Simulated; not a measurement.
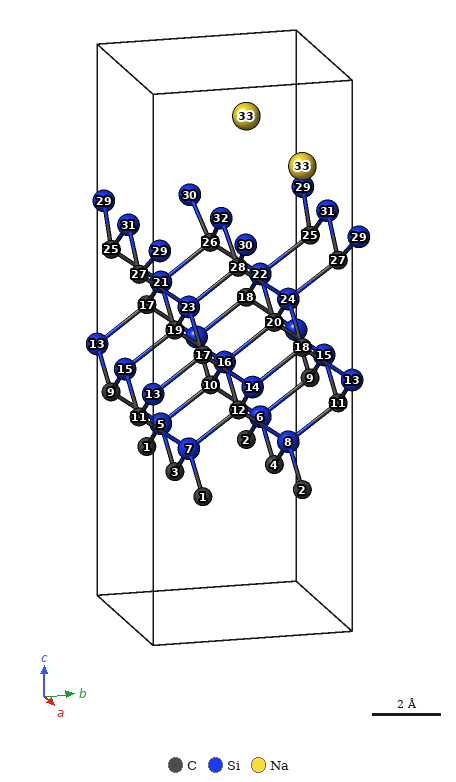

Fig. 1: The input geometry (ball-and-stick view of the cell of the calculation, with the vacuum cut short, seen slightly off an axis; atoms are numbered from 1 in the order of the input).

Run report: NaSi$_{16}$C$_{16}$, single-point calculation (part 1 of 2)

NaSi$_{16}$C$_{16}$ (slab, 33 atoms in the cell), computed with DFT PBE, scalar-relativistic, plane waves, PAW, spin-polarised.

The structure derives from an entry of the Crystallography Open Database. It belongs to a series of runs on one base structure; here: Na at a bridge Si-Si site. Figures and captions count atoms from 1; the log counts them from 0 in places.

The input:
```yaml
crystal:
  lattice:
    - [6.14900056, 0.0, 0.0]
    - [0.0, 6.14900056, 0.0]
    - [0.0, 0.0, 26.9289998589]
  atoms:
    - { symbol: C, position: [0.0, 0.25, 0.3156448455], spin: -0.79 }
    - { symbol: C, position: [0.0, 0.75, 0.3156448455], spin: 0.79 }
    - { symbol: C, position: [0.5, 0.25, 0.3156448455], spin: 0.79 }
    - { symbol: C, position: [0.5, 0.75, 0.3156448455], spin: -0.79 }
    - { symbol: Si, position: [0.25, 0.25, 0.3560102462] }
    - { symbol: Si, position: [0.25, 0.75, 0.3560102462] }
    - { symbol: Si, position: [0.75, 0.25, 0.3560102462] }
    - { symbol: Si, position: [0.75, 0.75, 0.3560102462] }
    - { symbol: C, position: [0.25, 0.0, 0.3963756564] }
    - { symbol: C, position: [0.25, 0.5, 0.3963756564] }
    - { symbol: C, position: [0.75, 0.0, 0.3963756564] }
    - { symbol: C, position: [0.75, 0.5, 0.3963756564] }
    - { symbol: Si, position: [0.0, 0.0, 0.4367410571] }
    - { symbol: Si, position: [0.0, 0.5, 0.4367410571] }
    - { symbol: Si, position: [0.5, 0.0, 0.4367410571] }
    - { symbol: Si, position: [0.5, 0.5, 0.4367410571] }
    - { symbol: C, position: [0.0, 0.25, 0.4775718998] }
    - { symbol: C, position: [0.0, 0.75, 0.4779457281] }
    - { symbol: C, position: [0.5, 0.25, 0.4772149721] }
    - { symbol: C, position: [0.5, 0.75, 0.4779560292] }
    - { symbol: Si, position: [0.2511983943, 0.25, 0.5178634525] }
    - { symbol: Si, position: [0.2498705906, 0.75, 0.5188841081] }
    - { symbol: Si, position: [0.7488016057, 0.25, 0.5178634525] }
    - { symbol: Si, position: [0.7501294094, 0.75, 0.5188841081] }
    - { symbol: C, position: [0.250971311, 0.0012444146, 0.5590808117] }
    - { symbol: C, position: [0.250971311, 0.4987555854, 0.5590808117] }
    - { symbol: C, position: [0.749028689, 0.0012444146, 0.5590808117] }
    - { symbol: C, position: [0.749028689, 0.4987555854, 0.5590808117] }
    - { symbol: Si, position: [0.0, 0.0340979081, 0.5995828631] }
    - { symbol: Si, position: [0.0, 0.4659020919, 0.5995828631] }
    - { symbol: Si, position: [0.5, 0.0171157749, 0.6010146518] }
    - { symbol: Si, position: [0.5, 0.4828842251, 0.6010146518] }
    - { symbol: Na, position: [0.0, 0.75, 0.6846757905] }
basis:
  ecutwfc: 420.0
  fft_grid_basis: typed
kpoints:
  mp_grid: { grid: [10, 10, 1] }
hamiltonian:
  xc: pbe
  pseudopotentials: { kind: paw }
scf:
  occupations: { method: gaussian, width: 0.1 }
output:
  forces: true
  eigenvalues: true
  populations: true
  band_densities:
    - { e_range: [-2.0, -1.0] }
    - { e_range: [-1.0, -0.5] }
    - { e_range: [-0.5, -0.25] }
    - { e_range: [-0.25, 0.0] }
    - { e_range: [0.0, 0.25] }
    - { e_range: [0.25, 0.5] }
    - { e_range: [0.5, 1.0] }
  band_residual_tolerance: 1.0e-05
  write_potential: true
  elf: true
  write_density: true
  volumetric_format: npy
efield:
  axis: 3
  dipole_correction: true
  ramp_width: 0.04
magnetization:
  spin_polarized: true
checkpoint:
  read: start.run
  write: ck
  compress: false
  write_wavefunctions: false
  write_every: 100000
```

Launched with:
```bash
dft run input.yaml --threads 4 --pin off --max-ram 8847MiB --backend cpu --events-out ev --progress --plain --runs-dir out
```

The program's output:
```
Warning: checkpoint.read: spin seed differs: saved 6b0c5978d01d…, current 490a4e993d24…; the loaded state replaces the seed-built initial guess (but the starting_ns of a DFT+U solve that opens without the state's occupation matrices), so the run may converge into the producing seed's basin, or, where the symmetry group that follows from this deck's starting moments and starting_ns does not hold the saved magnetisation, lose that magnetisation at its first build. Where atoms have moved since the state was saved, this difference can also decide whether moments are moved with them. A self-consistent run of this deck without the state starts from its starting moments and, under a DFT+U term, its starting_ns
Engine: dft, x86_64-unknown-linux-gnu
Pseudopotentials: kind: paw
Pseudopotential: C, paw, valence charge 4, recommended cutoff 420 eV (normal), C.paw
Pseudopotential: Si, paw, valence charge 4, recommended cutoff 420 eV (normal), Si.paw
Pseudopotential: Na, paw, valence charge 9, recommended cutoff 420 eV (normal), Na.paw
Functional definition: PBE
  parameter kappa = 0.804
  parameter beta = 0.06672455060314922
  exchange = pbe_x(kappa = kappa, mu = beta*pi^2/3)
  correlation = pbe_c(beta = beta)
Crystal: 33 atoms, lattice volume = 1018.191 Å³
Basis set: ecut = 420 eV, 19933 PW (Γ), exchange–correlation on 90×90×360 points (8 copies of the dense FFT grid, shifted against one another)
Bands: 104, of which v1, the nominal top of the filled ones, is band 69 counted from 1 (68 counted from 0)
Symmetry: 4 space group operations
k-points: 36 of 100
Non-local potential: C, projectors of the file, l = 0: 2, l = 1: 2, l = 2: 1
Non-local potential: Si, projectors of the file, l = 0: 2, l = 1: 2, l = 2: 2
Non-local potential: Na, projectors of the file, l = 0: 3, l = 1: 2, l = 2: 1
PAW form: soft (Blöchl's): semilocal exchange-correlation on the pseudo side does not see the compensation charge
PAW one-centre angular grid: C, 110 points (default); XC on 64 Gauss nodes
PAW one-centre angular grid: Si, 110 points (default); XC on 64 Gauss nodes
PAW one-centre angular grid: Na, 110 points (default); XC on 64 Gauss nodes
Initial density: read from a saved state, or passed on in memory by an earlier SCF of this step, an earlier step, the calling program or the single point that the run made first
Stability of the state it starts from, as read at its close in the collinear treatment: not read negative (Ritz values of 1 − χ₀K, real part plus size of imaginary part, from 0.99 to 1.0, by its mixing steps under the symmetry group of the SCF that read it); its run was given moments
Starting moments: Σ|m| = 3.16 μB on 4 of 33 sites; this step starts from the density that it was given
Initial wavefunctions: pseudopotential atomic-orbital guess
Functional: x = pbe(κ = 0.804, μ = 0.2195149727645171), c = pbe(β = 0.06672455060314922)
iter 1 solved again at ethr=6.99e-6 eV; its pass at ethr=3.10e-3 eV (dr2=9.58e-3 eV) is discarded
SCF iter   1: F=—  HF=-15659.063496 eV  |F-HF|=—  |Δ(HF+E_count)|=         —  Δρ=2.52e-4 (↑2.52e-4 ↓2.47e-4)  dr2=9.55e-3  dr2_m=4.89e-6  M=-0.004 μB ∫|m|=5.762 μB  β_m=0.72  ethr=6.99e-6  p=0.857 e·Å  D=1.52e-1 V/Å  ΔV_dip=-4.10 eV  dr2_dipole=4.60e-4  V_vac-E_F(+/−)=2.20/6.30 eV  ⟨swp⟩=9.4  Hψ=82926  notcnv=0  defer=155
efield: sawtooth ramp at fractional position 0.9800 (handed on by an earlier solve), width 0.0400; the density the first Hamiltonian is built on has a dipole p = 0.857 e·Å; the dipole correction subtracts the counter field D = 1.52e-1 V/Å, which shifts the + side's vacuum level by -4.10 eV against the − side's; the planar-averaged density in the ramp window peaks in size at 1.4e-6 e/Å³
preconditioner: auto → LDOS  [metal: Δε(μ)=0.009 eV  Ē_g=10.123 eV  σ=0.100 eV  W_gap=0.05  n_scr=120 (ndim 8)  ℏωp=13.2 eV  f_vac=0.560  D(μ)=4.02/eV (n_scr^D=6)]
spin=Collinear: LDOS preconditioning applied to the charge; magnetization (m = ρ↑ − ρ↓) channel mixes plain (no charge-response kernel on spin).
SCF iter   2: F=—  HF=-15659.062823 eV  |F-HF|=—  |Δ(HF+E_count)|=   6.74e-4  Δρ=1.88e-4 (↑1.88e-4 ↓1.84e-4)  dr2=5.11e-3  dr2_m=1.44e-6  M=-0.003 μB ∫|m|=5.759 μB  β_m=0.65  ethr=6.97e-6  p=0.855 e·Å  D=1.52e-1 V/Å  ΔV_dip=-4.09 eV  dr2_dipole=1.04e-4  V_vac-E_F(+/−)=2.20/6.29 eV  ⟨swp⟩=1.2  Hψ=8359  notcnv=0  defer=111
density mixer auto → msr1: a metal under ldos (density of states about μ 0.47 of a free-electron gas's, 120 screened modes)
SCF iter   3: F=—  HF=-15659.062077 eV  |F-HF|=—  |Δ(HF+E_count)|=   7.46e-4  Δρ=4.26e-5 (↑4.20e-5 ↓4.26e-5)  dr2=3.23e-4  dr2_m=5.25e-7  M=-0.003 μB ∫|m|=5.755 μB  β_m=0.57  ethr=3.73e-6  p=0.855 e·Å  D=1.52e-1 V/Å  ΔV_dip=-4.09 eV  dr2_dipole=2.83e-5  V_vac-E_F(+/−)=2.20/6.29 eV  ⟨swp⟩=2.0  Hψ=6718  notcnv=0  defer=111
SCF iter   4: F=—  HF=-15659.062068 eV  |F-HF|=—  |Δ(HF+E_count)|=   8.66e-6  Δρ=2.33e-5 (↑1.82e-5 ↓2.33e-5)  dr2=5.25e-5  dr2_m=7.07e-7  M=-0.003 μB ∫|m|=5.754 μB  β_m=0.51  ethr=2.36e-7  p=0.853 e·Å  D=1.52e-1 V/Å  ΔV_dip=-4.08 eV  dr2_dipole=1.48e-5  V_vac-E_F(+/−)=2.20/6.28 eV  ⟨swp⟩=2.0  Hψ=9514  notcnv=0  defer=111
SCF iter   5: F=—  HF=-15659.061929 eV  |F-HF|=—  |Δ(HF+E_count)|=   1.39e-4  Δρ=9.69e-6 (↑9.69e-6 ↓8.02e-6)  dr2=9.33e-6  dr2_m=1.37e-7  M=-0.003 μB ∫|m|=5.754 μB  β_m=0.51  ethr=3.83e-8  p=0.854 e·Å  D=1.52e-1 V/Å  ΔV_dip=-4.09 eV  dr2_dipole=1.83e-6  V_vac-E_F(+/−)=2.20/6.29 eV  ⟨swp⟩=2.0  Hψ=9855  notcnv=0  defer=111
SCF iter   6: F=—  HF=-15659.061930 eV  |F-HF|=—  |Δ(HF+E_count)|=   9.47e-7  Δρ=5.91e-6 (↑4.44e-6 ↓5.91e-6)  dr2=2.87e-6  dr2_m=3.66e-8  M=-0.003 μB ∫|m|=5.755 μB  β_m=0.46  ethr=6.81e-9  p=0.854 e·Å  D=1.52e-1 V/Å  ΔV_dip=-4.09 eV  dr2_dipole=9.47e-8  V_vac-E_F(+/−)=2.20/6.29 eV  ⟨swp⟩=2.1  Hψ=9399  notcnv=0  defer=111
SCF iter   7: F=—  HF=-15659.061930 eV  |F-HF|=—  |Δ(HF+E_count)|=   9.60e-8  Δρ=2.86e-6 (↑2.86e-6 ↓1.99e-6)  dr2=5.48e-7  dr2_m=1.25e-8  M=-0.003 μB ∫|m|=5.755 μB  β_m=0.46  ethr=2.09e-9  p=0.854 e·Å  D=1.52e-1 V/Å  ΔV_dip=-4.09 eV  dr2_dipole=4.88e-8  V_vac-E_F(+/−)=2.20/6.29 eV  ⟨swp⟩=2.0  Hψ=8721  notcnv=0  defer=111
SCF iter   8: F=—  HF=-15659.061930 eV  |F-HF|=—  |Δ(HF+E_count)|=   7.40e-8  Δρ=1.37e-6 (↑1.11e-6 ↓1.37e-6)  dr2=1.44e-7  dr2_m=4.91e-9  M=-0.003 μB ∫|m|=5.755 μB  β_m=0.48  ethr=4.00e-10  p=0.854 e·Å  D=1.52e-1 V/Å  ΔV_dip=-4.09 eV  dr2_dipole=1.45e-8  V_vac-E_F(+/−)=2.20/6.29 eV  ⟨swp⟩=2.1  Hψ=9394  notcnv=0  defer=111
iter 9 met the thresholds in force, and the SCF goes on: an eigenvalue changes by 1.82 meV, over its tolerance of 0.50 meV (output.eigenvalues, Limitations)
SCF iter   9: F=-15659.061930 eV  HF=-15659.061930 eV  |F-HF|=3.19e-8  |Δ(HF+E_count)|=   5.28e-8  Δρ=5.85e-7 (↑5.85e-7 ↓4.44e-7)  dr2=9.65e-9  dr2_m=1.12e-9  M=-0.003 μB ∫|m|=5.755 μB  β_m=0.51  ethr=7.30e-11  p=0.854 e·Å  D=1.52e-1 V/Å  ΔV_dip=-4.09 eV  dr2_dipole=6.42e-10  V_vac-E_F(+/−)=2.20/6.29 eV  ⟨swp⟩=46.7  Hψ=94385  notcnv=0
SCF iter  10: F=-15659.061930 eV  HF=-15659.061930 eV  |F-HF|=4.95e-9  |Δ(HF+E_count)|=   3.21e-8  Δρ=3.10e-7 (↑2.54e-7 ↓3.10e-7)  dr2=2.30e-9  dr2_m=3.93e-10  M=-0.003 μB ∫|m|=5.755 μB  ethr=7.04e-12  p=0.854 e·Å  D=1.52e-1 V/Å  ΔV_dip=-4.09 eV  dr2_dipole=4.82e-14  V_vac-E_F(+/−)=2.20/6.29 eV  ⟨swp⟩=25.3  Hψ=68722  notcnv=0
SCF 1 converged in 10 iterations: F = -15659.061930 eV  dr2 = 2.30e-9
  greatest PAW one-centre occupation: 0.999 electrons in one spin orbital (limit 2), on the Na atom at site 32 (counted from 0), in its partial waves of l = 0
```

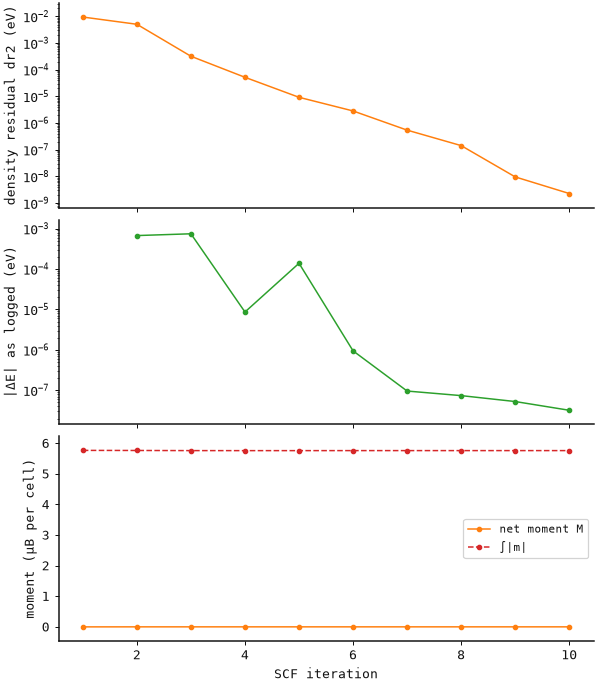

Fig. 2: Convergence of the self-consistent field: density residual dr2, size of the energy change and magnetic moment against the SCF iteration. The residual falls at every step. The net moment stays at 0.0 μB per cell.

```
WARN: The output density's exchange-correlation potential varies sharply where the density is thin. Do not read a vacuum level from v_tot or v_xc, or from such a field of the output density. On a cell that repeats whose density bears no net charge and no dipole along the vacuum's axis use v_es (v_loc + v_h of the components); under efield.dipole_correction with no amplitude use v_es + v_field, which holds any external_charges[].barrier, or the levels of the report's work_function block, which leave it out; under a non-zero efield.amplitude the vacuum is tilted and has no level; on a cell that repeats and bears such a dipole with no correction it is tilted too, and efield.dipole_correction with no amplitude gives each side of its ramp a level where efield: is served; in a cell that repeats whose density bears a net charge (total_charge, or a fill off its count) it is curved and has none; of a slab under crystal.periodic whose density bears no net charge use v_es, which has a level on each side, short of where the two are joined; of another it falls or rises all the way out and has none; of a slab beside external_charges read slab_vacuum_level instead, which it has where they leave it neutral. The grid or the basis barely resolves most such structure, and the values can differ between equally converged runs; as a rule a tighter scf.convergence.dr2_threshold does not remove it. Where the density itself ripples (under the LDA too) a higher basis.ecutwfc lessens it. The files hold the spikes' plane waves up to the density's cutoff. Files: v_tot_of_output_density and the like, and their columns of v_z.tsv (output.write_potential); v_xc_of_output_density and the like, and their columns of v_comp_z.tsv (output.write_potential_components). Measured: with its Gaussian average of σ = 0.25 Å subtracted twice, the exchange-correlation potential is over 0.1 eV at 1141 of the grid points where the equally averaged density (valence and model cores) is under 1e-3 e/Å³, and 0.591 eV at the most among them, at an averaged density of 1.3e-8 e/Å³. The input density's (outcome.potential() and, of a run that writes arrays, v_tot and v_xc) is over 0.1 eV, so measured, at 120 points of its own thin density, 0.365 eV at the most. See output.write_potential in the manual, Limitations
SCF converged after 10 iterations
an eigenvalue changed by more than its tolerance at an iteration that met the thresholds in force, so the SCF went on 1 time: the last check found none over its tolerance
Magnetization: -0.0030 μB (68.4985 up, 68.5015 down)
Absolute magnetization: 5.7590 μB (∫|ρ↑−ρ↓|, with the PAW one-centre terms)
Spin contamination: 2.7885 ħ² per cell (⟨S²⟩ above its minimum at these occupations)
Per-site moments (μB) at R_I (Å): [(-0.7154084025612657, 0.776629899685472), (0.7152464922373187, 0.776629899685472), (0.7157633548723155, 0.7766298996854719), (-0.716065294220367, 0.7766298996854719), (-5.810813442370239e-7, 0.776629899685472), (-1.1144283260667603e-5, 0.776629899685472), (-5.810813442995531e-7, 0.7766298996854719), (-1.114428326057779e-5, 0.7766298996854719), (7.366442619184673e-5, 0.776629899685472), (7.366442619190301e-5, 0.776629899685472), (7.36644261918539e-5, 0.7766298996854719), (7.366442619190157e-5, 0.7766298996854719), (1.1228274080075987e-5, 0.776629899685472), (1.1228274080096877e-5, 0.776629899685472), (-2.4100417029503005e-5, 0.7766298996854719), (-2.4100417029461023e-5, 0.7766298996854719), (-0.01137591243509031, 0.7786419540535977), (0.01162756850555348, 0.7800551925161237), (0.011404776050357826, 0.7759755312855103), (-0.011956153434787923, 0.7805220167808737), (-2.4178219110965565e-5, 0.7759755312855103), (-6.706074964376527e-6, 0.778137419078919), (-2.4178219110932775e-5, 0.7759755312855104), (-6.706074964399424e-6, 0.778137419078919), (8.273501182960836e-5, 0.7781374190789191), (8.273501182964055e-5, 0.778137419078919), (8.273501182960076e-5, 0.7781374190789191), (8.27350118296543e-5, 0.778137419078919), (-0.00043543104765868897, 0.7839593931226), (-0.0004354310476586842, 0.7839593931226), (0.00021939246992335164, 0.785865020250919), (0.00021939246992334625, 0.785865020250919), (-2.4228000483276937e-7, 1.1885832411170398)]
Free energy (F): -15659.061930 eV
Harris-Foulkes:  -15659.061930 eV  (|F-HF|=4.95e-9)
Internal energy: -15659.040612 eV  (E = F + TS)
E sigma→0 (E₀):  -15659.051271 eV
Entropy (-TS):   -0.021318 eV (-0.646 meV/atom)
Fermi energy:    0.593985 eV
Dipole field:    D = 0.151740 V/Å  (p = 0.853825 e·Å, saw-weighted, corrected)
Work function:   Φ+ = 2.2022 eV   Φ− = 6.2884 eV
Levels:          The Fermi level and band energies are counted from a zero that moves with the ramp; work functions are not
--- Per-component energies (eV) ---
  E_band       = -955.044861
  E_kinetic    = 2230.667815
  E_local      = -83757.421098  (includes V_loc(G=0)·N_el)
  E_nonlocal   = 949.711901
  E_hartree    = 40777.160188
  E_xc         = -1702.930768
  E_vxc        = -1766.915823  (∫ρ·V_xc dr)
  E_paw        = -10050.894400  (= ΣΔE_a)
  E_vpaw       = -180.962266  (= ΣTr[D̂ρ^β])
  E_aug_tail   = 0.000190  (compensation charges beyond the density's cutoff)
  E_efield     = 0.064780  (sawtooth field / dipole correction)
  E_vefield    = 15.554061  (∫n·V_field dr)
  E_ewald      = 35894.600779
  E_smearing   = -0.021318  (= −TS)
  E_closure    = 0.000000  (closes the sum)
  Σ components = -15659.061930   (vs F -15659.061930, Δ=0.00e0)
```

Timing: the run behind this (33 atoms in its input) took 7.6 min (wall time) on 4 threads of Intel Xeon Platinum 8259CL (Skylake/Cascade Lake), with a peak memory of 6.2 GiB. The host was shared, and the program was a development build.
